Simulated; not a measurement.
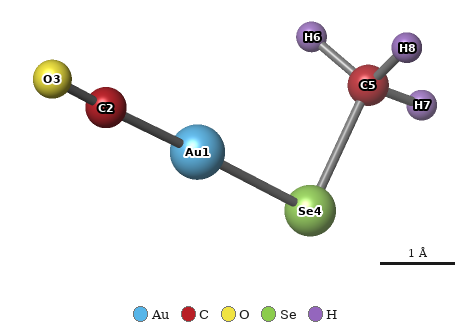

**Figure 1.** The input geometry (ball-and-stick view, seen at a tilt; atoms are numbered from 1 in the order of the input). Sticks mark near contacts. Bond lengths as drawn: Au–C 1.94 Å, Au–Se 2.40 Å, C–H 1.10 to 1.11 Å, C–O 1.15 Å and C–Se 1.98 Å.

# Run report: C2H3AuOSe, single-point calculation

C2H3AuOSe (Au(CO)(SeMe)), computed with RKS wPBEh/def2-TZVP.

The geometry comes from this level: PBE-D4/def2-SVP. Figures and captions count atoms from 1; the log counts them from 0 in places.

### Input file
```yaml
crystal:
  periodic: [false, false, false]
  atoms:
    - {symbol: Au, position_ang: [0.475295, -1.031033, 1.054075]}
    - {symbol: C, position_ang: [0.443509, -1.163911, 2.985116]}
    - {symbol: O, position_ang: [0.414032, -1.215857, 4.135051]}
    - {symbol: Se, position_ang: [0.540656, -0.906583, -1.345059]}
    - {symbol: C, position_ang: [-0.348069, 0.840835, -1.645992]}
    - {symbol: H, position_ang: [-1.382643, 0.830025, -1.258815]}
    - {symbol: H, position_ang: [-0.370033, 0.984748, -2.742616]}
    - {symbol: H, position_ang: [0.227244, 1.661776, -1.181770]}
basis:
  gaussian: {orbitals: def2-TZVP}
hamiltonian: {xc: {name: wPBEh}}
output: {forces: true}
```

Run on 2 threads of Arm Neoverse V1, 23 GiB of memory available, shared host.

Command:
```bash
dft run in.yaml --threads 2 --pin off --events-out ev --progress --plain --max-ram 4352MiB
```

### The program's output
```
Functional definition: wPBEh
  name "wPBEh"
  cite "Heyd, Scuseria & Ernzerhof, J. Chem. Phys. 118, 8207 (2003) doi:10.1063/1.1564060"
  cite "Krukau, Vydrov, Izmaylov & Scuseria, J. Chem. Phys. 125, 224106 (2006) doi:10.1063/1.2404663"
  cite "Heyd & Scuseria, J. Chem. Phys. 120, 7274 (2004) doi:10.1063/1.1668634"
  cite "Ernzerhof & Perdew, J. Chem. Phys. 109, 3313 (1998) doi:10.1063/1.476928"
  cite "Perdew, Burke & Ernzerhof, Phys. Rev. Lett. 77, 3865 (1996) doi:10.1103/PhysRevLett.77.3865"
  parent pbe
  parameter a = 0.25
  parameter omega = 0.11/bohr
  exchange = wpbe_x - a*pbe_x_sr(omega) + a*exact_x_sr(omega)
  correlation = pbe_c
1466 factors; their error is unknown
96 factors; integrals over basis functions are off by at most 1.5e-6 eV
mean field evaluation 1: about -73196.5374 eV, gradient 5.6e1 eV
mean field evaluation 2: about -73183.1303 eV, gradient 9.5e1 eV
mean field evaluation 4: about -73203.0386 eV, gradient 7.6e0 eV
mean field evaluation 8: about -73203.1648 eV, gradient 6.8e-2 eV
mean field evaluation 16: about -73203.6170 eV, gradient 5.8e-4 eV
mean field -73203.61695327 eV, -2690.1833038391 hartree, gradient 6.7e-5 eV, S^2 0.000000; 0 other end points of the search recorded, 0 dependent functions left out
the calculation of the forces begins
reference -73203.61699575 eV, -2690.1833054002 hartree; 38, 38 occupied and 161, 161 virtual orbitals, 1466 factors
Total energy: -73203.61699575 eV, -2690.1833054002 hartree
Atom 0 at     0.475295    -1.031033     1.054075 Å, force     0.019823    -0.023283    -0.117034 eV/Å
Atom 1 at     0.443509    -1.163911     2.985116 Å, force    -0.071518    -0.088755     2.457870 eV/Å
Atom 2 at     0.414032    -1.215857     4.135051 Å, force     0.069915     0.110120    -2.634883 eV/Å
Atom 3 at     0.540656    -0.906583    -1.345059 Å, force    -0.154629     0.267186     0.276842 eV/Å
Atom 4 at    -0.348069     0.840835    -1.645992 Å, force    -0.149299     0.299070    -0.103843 eV/Å
Atom 5 at    -1.382643     0.830025    -1.258815 Å, force     0.552908    -0.024088    -0.199546 eV/Å
Atom 6 at    -0.370033     0.984748    -2.742616 Å, force     0.016764    -0.083608     0.559668 eV/Å
Atom 7 at     0.227244     1.661776    -1.181770 Å, force    -0.283964    -0.456642    -0.239073 eV/Å
Dipole moment:    -0.131048     0.203140     0.478340 e Å
```

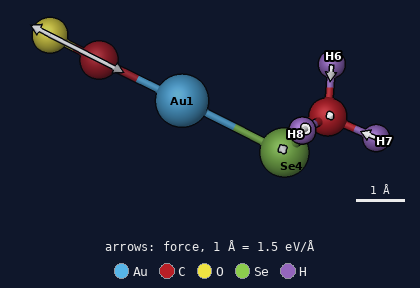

**Figure 2.** Forces on the atoms as white arrows (ball-and-stick view, seen at a tilt; atoms are numbered from 1 in the order of the input); the smallest are left out. The largest act on O3 (2.64 eV/Å); C2 (2.46 eV/Å). The geometry is not a stationary point of this energy.

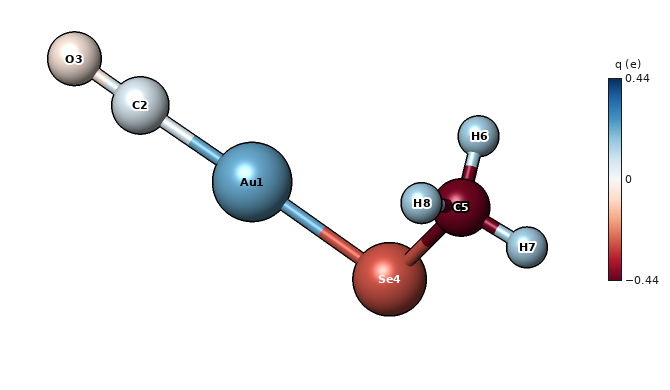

**Figure 3.** Mulliken charges, as the colour of each atom (ball-and-stick view, seen at a tilt; atoms are numbered from 1 in the order of the input). By element: Au +0.22, C −0.42 to +0.07, O −0.05, Se −0.28 and H +0.15 e.

### Key numbers

- outcome: converged
- total energy: −73203.6170 eV
- SCF solution under orbital rotations: stable
- largest force (length of the vector): 2.638 eV/Å
- dipole moment: 2.57 D
- wall time: 8.5 s (CPU time 16 s)
- peak memory: 0.59 GiB
